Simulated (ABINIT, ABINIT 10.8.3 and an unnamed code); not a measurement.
**Rb2NaYF6 (Fm-3m): one GW calculation in two programs**

At matched settings, how closely do two programs agree for Rb2NaYF6 (Fm-3m)?

Main program and level: ABINIT 10.8.3 and the unnamed code; PBEsol and many-body steps on it, plane waves.

### Step 1. Set-up

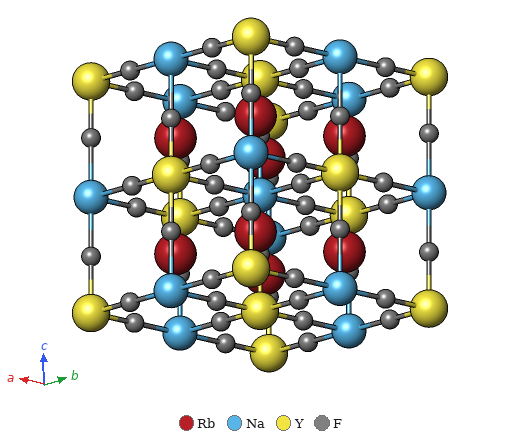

The starting structure, seen from a free direction (rubidium red, sodium blue, yttrium yellow, fluorine grey). This picture shows the conventional cell, with its axes. Some periodic images of atoms are drawn too.

The cell and positions come from the Crystallography Open Database and are kept as given unless a step says otherwise.

### Step 2. Empty states on the mesh, 2×2×2 mesh, 440 bands

This step: ABINIT 10.8.3; DFT, PBEsol, plane waves, norm-conserving pseudopotentials.

The sums over transitions need many empty states on a uniform mesh; this step solves for them.

File run.abi:

```
acell 3*1.0 Angstrom
rprim 
  -0.000000000000 4.447500000000 4.447500000000
  4.447500000000 -0.000000000000 4.447500000000
  4.447500000000 4.447500000000 -0.000000000000
ntypat 4
znucl 37 11 39 9
natom 10
typat 1 1 2 3 4 4 4 4 4 4
xred 
  0.250000000000 0.250000000000 0.250000000000
  0.750000000000 0.750000000000 0.750000000000
  0.500000000000 0.500000000000 0.500000000000
  0.000000000000 -0.000000000000 -0.000000000000
  0.756000000000 0.244000000000 0.244000000000
  0.244000000000 0.756000000000 0.244000000000
  0.244000000000 0.756000000000 0.756000000000
  0.756000000000 0.244000000000 0.756000000000
  0.244000000000 0.244000000000 0.756000000000
  0.756000000000 0.756000000000 0.244000000000
pp_dirpath "pseudos"
pseudos "Rb.upf, Na.upf, Y.upf, F.upf"
ecut 38
ngkpt 2 2 2
nshiftk 1
shiftk 0 0 0
kptopt 1
chksymbreak 0
iscf -2
irdden 1
istwfk *1
nband 440
nbdbuf 40
tolwfr 1e-09
nstep 60
prtvol 0
indata_prefix "in"
outdata_prefix "out"
tmpdata_prefix "tmp"
```

Run with:

```
$ OMP_NUM_THREADS=2 mpirun -n 3 abinit run.abi > log
```

Numbers of over 12 decimals in the logs are rounded to 6 here.

Output:

```text
.Version 10.8.3 of ABINIT. v10.8.2 released Aug 2026.

 Symmetries : space group Fm -3 m (#225); Bravais cF (face-center cubic)
[... echo of the input left out ...]
== DATASET  1 ==================================================================
-   mpi_nproc: 3, omp_nthreads: 2 (-1 if OMP is not activated)

--- !DatasetInfo
iteration_state: {dtset: 1, }
dimensions: {natom: 10, nkpt: 3, mband: 440, nsppol: 1, nspinor: 1, nspden: 1, mpw: 13323, }
cutoff_energies: {ecut:  38.0, pawecutdg:  -1.0, }
[...]
3.45007    3.53644    3.53664    3.53708    3.55105    3.55604    3.55649    3.55682
   3.55741    3.55846    3.56091    3.56169    3.56223    3.56383    3.56552    3.58759
 prteigrs : prtvol=0 or 1, do not print more k-points.

== END DATASET(S) ==============================================================
================================================================================

 -outvars: echo values of variables after computation  --------
            nband         440
             nkpt           3
          spgroup         225
 [... the other variables as echoed above ...]

 Calculation completed.
```

It took 8.7 min on 3 MPI ranks of Intel Xeon Platinum 8259CL at 2.50GHz (Skylake/Cascade Lake), shared host; peak memory 0.7 GiB; 43 min of CPU time.

Numbers from this step:

* gap: 6.522 eV
* k of the valence top: 0, 0, 0
* k of the conduction bottom: 0, 0, 0
* least direct gap: 6.522 eV
* k points computed: 3
* lowest point of the top converged band, above the valence top: 89.6906 eV

On this mesh the gap is 6.522 eV.

The density comes from a self-consistent run that is not shown.

### Step 3. Screening, 2×2×2 mesh, 187 bands, screening to 141.5 eV

The RPA dielectric matrix is built and inverted for each q.

This step: RPA screening on PBEsol, plane waves, norm-conserving pseudopotentials.

run.abi, as its differences from that of step 2:

```diff
@@ -28,10 +28,11 @@
 chksymbreak 0
-iscf -2
-irdden 1
 istwfk *1
-nband 440
-nbdbuf 40
-tolwfr 1e-09
-nstep 60
-prtvol 0
+occopt 1
+irdwfk 1
+optdriver 3
+nband 187
+ecuteps 5.2
+inclvkb 2
+awtr 1
+symchi 1
 indata_prefix "in"
```

Run with:

```
$ OMP_NUM_THREADS=1 mpirun -n 8 abinit run.abi > log
```

Output:

```text
.Version 10.8.3 of ABINIT. v10.8.2 released Aug 2026.

 Symmetries : space group Fm -3 m (#225); Bravais cF (face-center cubic)
[... echo of the input left out ...]
== DATASET  1 ==================================================================
-   mpi_nproc: 8, omp_nthreads: 1 (-1 if OMP is not activated)

--- !DatasetInfo
iteration_state: {dtset: 1, }
dimensions: {natom: 10, nkpt: 3, mband: 187, nsppol: 1, nspinor: 1, nspden: 1, mpw: 13323, }
cutoff_energies: {ecut:  38.0, pawecutdg:  -1.0, }
electrons: {nelect:   8.00000000E+01, charge:   0.00000000E+00, occopt:   1.00000000E+00, tsmear:   1.00000000E-02, }

 SCREENING: Calculation of the susceptibility and dielectric matrices

 Based on a program developped by R.W. Godby, V. Olevano, G. Onida, and L. Reining.
 Incorporated in ABINIT by V. Olevano, G.-M. Rignanese, and M. Torrent.
.Using double precision arithmetic ; gwpc =  8

[... cell and pseudopotentials left out ...]
--------------------------------------------------------------------------------

 ==== K-mesh for the wavefunctions ====
 Number of points in the irreducible wedge :     3
[... list of points left out ...]
 Together with 48 symmetry operations and time-reversal symmetry
 yields     8 points in the full Brillouin Zone.

 ==== Q-mesh for the screening function ====
 Number of points in the irreducible wedge :     3
[... list of points left out ...]
 Together with 48 symmetry operations and time-reversal symmetry
 yields     8 points in the full Brillouin Zone.

 setmesh: FFT mesh size selected  =    45x   45x   45
          total number of points  =        91125

 vcoul_init : cutoff-mode = AUXILIARY_FUNCTION
 q-points for optical limit:   1
     1)      0.000010    0.000020    0.000030

- screening: taking advantage of time-reversal symmetry
- Maximum band index for partially occupied states nbvw = 40
- Remaining bands to be divided among processors   nbcw = 147
- Number of bands treated by each node ~18

 Number of electrons calculated from density =   80.0000; Expected =   80.0000
 average of density, n =  0.067378
 r_s =    1.5245
 omega_plasma =   25.0388 [eV]

 calculating chi0 at frequencies [eV] :
  1    0.000000E+00    0.000000E+00
  2    0.000000E+00    2.503879E+01

--------------------------------------------------------------------------------
  q-point number  1        q = ( 0.000000, 0.000000, 0.000000) [r.l.u.]
--------------------------------------------------------------------------------
[... chi0 elements left out ...]
 For q-point:  0.000010 0.000020 0.000030
  dielectric constant =   2.0455
  dielectric constant without local fields =   2.2619

  Average fulfillment of the sum rule on Im[epsilon] for q-point    1 :     48.73  [%]
[... wings left out ...]
  q-point number  2        q = ( 0.500000, 0.000000, 0.000000) [r.l.u.]
--------------------------------------------------------------------------------
[... chi0 elements left out ...]
  Average fulfillment of the sum rule on Im[epsilon] for q-point    2 :     53.45  [%]

 [... 1 further q-points ...]
```

Wall time 84 s (8 MPI ranks); peak memory 4.5 GiB.

This step gave:

```yaml
eps_infinity_with_local_fields_on_this_mesh_along_the_program_s_q_direction: 2.046
the_same_without_local_fields: 2.262
plasma_frequency: 25.04 eV
plane_waves_in_the_screening_matrix: 645
```

Local fields lower ε∞ by 10 %. On a Γ-centred mesh this coarse the value itself is usually too large, while a short band sum pulls it down.

### Step 4. ABINIT, norm-conserving, Godby-Needs plasmon pole

The self-energy is evaluated for the states that the input lists, and the levels follow from it, in one-shot runs by the linearised quasiparticle equation.

This step: G0W0 on PBEsol, plane waves, norm-conserving pseudopotentials.

run.abi, as its differences from that of step 3:

```diff
@@ -31,8 +31,15 @@
 irdwfk 1
-optdriver 3
+optdriver 4
 nband 187
+gwcalctyp 0
+ecutsigx 38
+symsigma 1
+nkptgw 1
+kptgw 
+  0.0000000000 0.0000000000 0.0000000000
+bdgw 
+  38 44
 ecuteps 5.2
-inclvkb 2
-awtr 1
-symchi 1
+irdscr 1
+ppmodel 1
 indata_prefix "in"
```

Output:

```text
.Version 10.8.3 of ABINIT. v10.8.2 released Aug 2026.

 Symmetries : space group Fm -3 m (#225); Bravais cF (face-center cubic)
[... echo of the input left out ...]
== DATASET  1 ==================================================================
-   mpi_nproc: 8, omp_nthreads: 1 (-1 if OMP is not activated)

--- !DatasetInfo
iteration_state: {dtset: 1, }
dimensions: {natom: 10, nkpt: 3, mband: 187, nsppol: 1, nspinor: 1, nspden: 1, mpw: 13323, }
cutoff_energies: {ecut:  38.0, pawecutdg:  -1.0, }
electrons: {nelect:   8.00000000E+01, charge:   0.00000000E+00, occopt:   1.00000000E+00, tsmear:   1.00000000E-02, }

 SIGMA: Calculation of the GW corrections

 Based on a program developped by R.W. Godby, V. Olevano, G. Onida, and L. Reining.
 Incorporated in ABINIT by V. Olevano, G.-M. Rignanese, and M. Torrent.
.Using double precision arithmetic ; gwpc =  8

[... cell and pseudopotentials left out ...]
--------------------------------------------------------------------------------

 ==== K-mesh for the wavefunctions ====
 Number of points in the irreducible wedge :     3
[... list of points left out ...]
 Together with 48 symmetry operations and time-reversal symmetry
 yields     8 points in the full Brillouin Zone.

 ==== Q-mesh for screening function ====
 Number of points in the irreducible wedge :     3
[... list of points left out ...]
 Together with 48 symmetry operations and time-reversal symmetry
 yields     8 points in the full Brillouin Zone.

 vcoul_init : cutoff-mode = AUXILIARY_FUNCTION
 q-points for optical limit:   1
     1)      0.000010    0.000020    0.000030
 setmesh: FFT mesh size selected  =    72x   72x   72
          total number of points  =       373248

 Number of electrons calculated from density =   80.0000; Expected =   80.0000
 average of density, n =  0.067378
 r_s =    1.5245
 omega_plasma =   25.0388 [eV]

 === KS Band Gaps ===
  >>>> For spin  1
   Minimum direct gap =   6.5218 [eV], located at k-point      :   0.0000  0.0000  0.0000
   Fundamental gap    =   6.5218 [eV], Top of valence bands at :   0.0000  0.0000  0.0000
                                       Bottom of conduction at :   0.0000  0.0000  0.0000
 SIGMA fundamental parameters:
 PLASMON POLE MODEL  1
 number of plane-waves for SigmaX                13323
 number of plane-waves for SigmaC and W            645
 number of plane-waves for wavefunctions         13323
 number of bands                                   187
 number of independent spin polarizations            1
 number of spinorial components                      1
 number of k-points in IBZ                           3
 number of q-points in IBZ                           3
 number of symmetry operations                      48
 number of k-points in BZ                            8
 number of q-points in BZ                            8
 number of frequencies for dSigma/dE                 9
 frequency step for dSigma/dE [eV]                0.25
 number of omega for Sigma on real axis              0
 max omega for Sigma on real axis  [eV]           0.00
 zcut for avoiding poles [eV]                     0.10

 EPSILON^-1 parameters (SCR file):
 dimension of the eps^-1 matrix on file            645
 dimension of the eps^-1 matrix used               645
 number of plane-waves for wavefunctions         13323
 number of bands                                   187
 number of q-points in IBZ                           3
 number of frequencies                               2
 number of real frequencies                          1
 number of imag frequencies                          1

 matrix elements of self-energy operator (all in [eV])

 Perturbative Calculation

--- !SelfEnergy_ee
iteration_state: {dtset: 1, }
kpoint     : [   0.000,    0.000,    0.000, ]
spin       : 1
KS_gap     :    6.522
QP_gap     :    9.851
Delta_QP_KS:    3.329
data: !SigmaeeData |
     Band     E0 <VxcDFT>   SigX SigC(E0)      Z dSigC/dE  Sig(E)    E-E0       E
       38  -1.244 -22.129 -29.447   5.129   0.806  -0.241 -23.893  -1.764  -3.008
       39  -1.244 -22.129 -29.447   5.129   0.806  -0.241 -23.893  -1.764  -3.008
       40  -1.244 -22.129 -29.447   5.129   0.806  -0.241 -23.893  -1.764  -3.008
       41   5.278  -8.623  -4.270  -2.611   0.898  -0.114  -7.058   1.564   6.842
       42   7.080 -13.543  -7.561  -2.762   0.876  -0.142 -10.724   2.819   9.899
       43   7.080 -13.543  -7.561  -2.762   0.876  -0.142 -10.724   2.819   9.899
       44   7.080 -13.543  -7.561  -2.762   0.876  -0.142 -10.724   2.819   9.899

== END DATASET(S) ==============================================================
================================================================================

 -outvars: echo values of variables after computation  --------
           etotal      0.0000000000E+00
            nband         187
             nkpt           3
          spgroup         225
 [... the other variables as echoed above ...]

 Calculation completed.
```

Wall time 24 s (8 MPI ranks); peak memory 4 GiB.

This step gave:

```
G0W0 gap on the points computed              : 9.85 eV
starting gap on the mesh                     : 6.522 eV
k of the valence top                         : 0, 0, 0
k of the conduction bottom                   : 0, 0, 0
Z at the valence top                         : 0.806
Z at the conduction bottom                   : 0.898
least direct G0W0 gap on the computed points : 9.85 eV
```

The gap on the mesh goes from 6.52 eV to 9.85 eV, a correction of +3.33 eV.

### Step 5. Screening, 2×2×2 mesh, 187 bands, screening to 141.5 eV

This step: RPA screening on PBEsol, plane waves, norm-conserving pseudopotentials.

run.abi, as its differences from that of step 4:

```diff
@@ -31,15 +31,14 @@
 irdwfk 1
-optdriver 4
+optdriver 3
 nband 187
-gwcalctyp 0
-ecutsigx 38
-symsigma 1
-nkptgw 1
-kptgw 
-  0.0000000000 0.0000000000 0.0000000000
-bdgw 
-  38 44
 ecuteps 5.2
-irdscr 1
-ppmodel 1
+inclvkb 2
+awtr 1
+symchi 1
+gwcalctyp 2
+nfreqre 16
+freqremax 40 eV
+nfreqim 8
+spmeth 1
+nomegasf 120
 indata_prefix "in"
```

Output:

```text
.Version 10.8.3 of ABINIT. v10.8.2 released Aug 2026.

 Symmetries : space group Fm -3 m (#225); Bravais cF (face-center cubic)
[... echo of the input left out ...]
== DATASET  1 ==================================================================
-   mpi_nproc: 8, omp_nthreads: 1 (-1 if OMP is not activated)

--- !DatasetInfo
iteration_state: {dtset: 1, }
dimensions: {natom: 10, nkpt: 3, mband: 187, nsppol: 1, nspinor: 1, nspden: 1, mpw: 13323, }
cutoff_energies: {ecut:  38.0, pawecutdg:  -1.0, }
electrons: {nelect:   8.00000000E+01, charge:   0.00000000E+00, occopt:   1.00000000E+00, tsmear:   1.00000000E-02, }

 SCREENING: Calculation of the susceptibility and dielectric matrices

 Based on a program developped by R.W. Godby, V. Olevano, G. Onida, and L. Reining.
 Incorporated in ABINIT by V. Olevano, G.-M. Rignanese, and M. Torrent.
.Using double precision arithmetic ; gwpc =  8

[... cell and pseudopotentials left out ...]
--------------------------------------------------------------------------------

 ==== K-mesh for the wavefunctions ====
 Number of points in the irreducible wedge :     3
[... list of points left out ...]
 Together with 48 symmetry operations and time-reversal symmetry
 yields     8 points in the full Brillouin Zone.

 ==== Q-mesh for the screening function ====
 Number of points in the irreducible wedge :     3
[... list of points left out ...]
 Together with 48 symmetry operations and time-reversal symmetry
 yields     8 points in the full Brillouin Zone.

 setmesh: FFT mesh size selected  =    45x   45x   45
          total number of points  =        91125

 vcoul_init : cutoff-mode = AUXILIARY_FUNCTION
 q-points for optical limit:   1
     1)      0.000010    0.000020    0.000030

- screening: taking advantage of time-reversal symmetry
- Maximum band index for partially occupied states nbvw = 40
- Remaining bands to be divided among processors   nbcw = 147
- Number of bands treated by each node ~18

 Number of electrons calculated from density =   80.0000; Expected =   80.0000
 average of density, n =  0.067378
 r_s =    1.5245
 omega_plasma =   25.0388 [eV]

 calculating chi0 at frequencies [eV] :
  1    0.000000E+00    0.000000E+00
  2    2.666667E+00    0.000000E+00
  3    5.333333E+00    0.000000E+00
[...]
23    0.000000E+00    6.376944E+01
 24    0.000000E+00    8.978807E+01

--------------------------------------------------------------------------------
  q-point number  1        q = ( 0.000000, 0.000000, 0.000000) [r.l.u.]
--------------------------------------------------------------------------------
[... chi0 elements left out ...]
  [... further frequencies ...]

 No. of calculated frequencies >  15, stop printing
 For q-point:  0.000010 0.000020 0.000030
  dielectric constant =   2.0467
  dielectric constant without local fields =   2.2634

  Average fulfillment of the sum rule on Im[epsilon] for q-point    1 :     48.73  [%]
[... wings left out ...]
  q-point number  2        q = ( 0.500000, 0.000000, 0.000000) [r.l.u.]
--------------------------------------------------------------------------------
[... chi0 elements left out ...]
  [... further frequencies ...]

 No. of calculated frequencies >  15, stop printing
  Average fulfillment of the sum rule on Im[epsilon] for q-point    2 :     53.45  [%]

 [... 1 further q-points ...]
```

Run time: 2 min. Hardware: 8 MPI ranks; peak memory 9.1 GiB; 16 min of CPU time.

This step gave:

* ε∞ with local fields, on this mesh, along the program's q direction: 2.047
* the same without local fields: 2.263
* plasma frequency: 25.04 eV
* plane waves in the screening matrix: 645

(Part 1 of 3 ends here.)

[Paths, hosts, dates, memory and timing lines, banners, echoed tables and standing remarks are left out of the program output.]

[Logs are printed without paths, hosts, clocks, repeated set-up lines and the standing remarks that a program may print on its own settings, such as how far it seeks lower states.]

[Runs of the session that timed out or met a known fault of the program may be left out.]

[Hosts, paths, dates, database ids (printed as entryN), source tags and the programs' standing remarks are cut or masked in the printed files.]

[G0W0 gaps are taken among the corrected bands and points alone; a level outside them can change the order at an edge.]

[Where the unnamed code stands beside ABINIT at settings called matched, ABINIT's density can come from a denser mesh and the files from another edition; pairs whose starting gaps differed by over 0.03 eV were left out, so agreement reads better than it is.]
